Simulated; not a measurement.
## LiF (Fm-3m): refractive index against wavelength

The refractive index of LiF (Fm-3m) below the direct gap (9.09 eV on the mesh) is read from one computed spectrum, n = √(Re ε).

The structure is cubic, space group Fm-3m (No. 225). Conventional cell: a = 4.028 Å, b = 4.028 Å, c = 4.028 Å, α = 90.00°, β = 90.00°, γ = 90.00°. F on site b has 6 Li at 2.01 Å as nearest neighbours. Li on site a has 6 F at 2.01 Å as nearest neighbours.

Method: PBE, independent particles, k-mesh 10×10×10 with interpolation inside its cells, Gaussian parameter 0.1 eV.

Launch of the response step: `dft run input.yaml --threads 4 --pin off --max-ram 8192MiB --backend cpu --events-out ev --progress --plain --runs-dir out`. The run took 2 s, on 4 threads of Intel(R) Xeon(R) Platinum 8488C (Sapphire Rapids), on a shared host.

```tsv
wavelength (nm)	photon energy E (eV)	n
532	2.331	1.4535
450	2.755	1.4572
405	3.061	1.4603
365	3.397	1.4642
308	4.025	1.4729
266	4.661	?
248	4.999	1.4911
```

In the single-oscillator model n² − 1 = E₀E_d/(E₀² − E²), so 1/(n² − 1) = E₀/E_d − E²/(E₀E_d) is linear in E².

Working, on the rows shown:

| x = E² (eV²) | y = 1/(n² − 1) |
| --- | --- |
| 5.43137 | 0.898745 |
| 7.59115 | 0.89013 |
| 9.37179 | 0.883021 |
| 11.5384 | 0.874216 |
| 16.2043 | 0.855114 |
| 24.9936 | 0.817408 |

Means: x̄ = 12.522, ȳ = 0.86977. Σ(x − x̄)(y − ȳ) = -1.059, Σ(x − x̄)² = 254.6. Slope = -1.059 / 254.6 = -0.00416; intercept = ȳ − slope · x̄ = 0.92186. Turned back into n, the line misses the rows shown by at most 0.00031.

**Question.** Predict the last column of the withheld row from the fit.

**Answer.** At x = 21.725 the line gives y = 0.83149, that is 1.4841. The run gave 1.4841, so the interpolation holds to the digits printed.

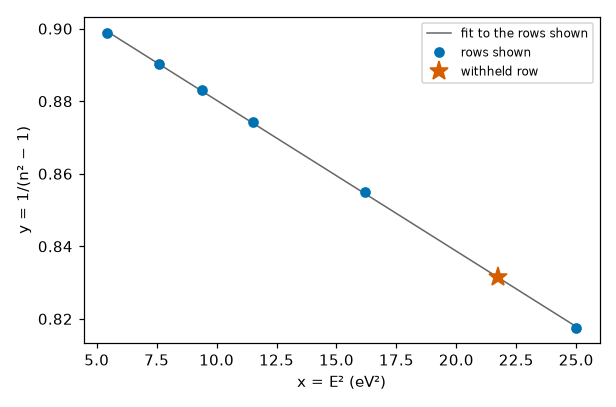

Refitted with all rows, the slope is -0.004158 and the intercept 0.92184. These give E₀ = √(intercept/−slope) = 14.89 eV and E_d = E₀/intercept = 16.2 eV; E₀ is 1.6 times the direct gap. The electronic limit at long wavelengths, without lattice vibrations, is n = √(1 + 1/intercept) = 1.444. Excitons are left out and so are local fields; PBE gaps are as a rule too small.

[Logs are printed without paths, hosts, clocks, repeated set-up lines and the standing remarks that a program may print on its own settings, such as how far it seeks lower states.]
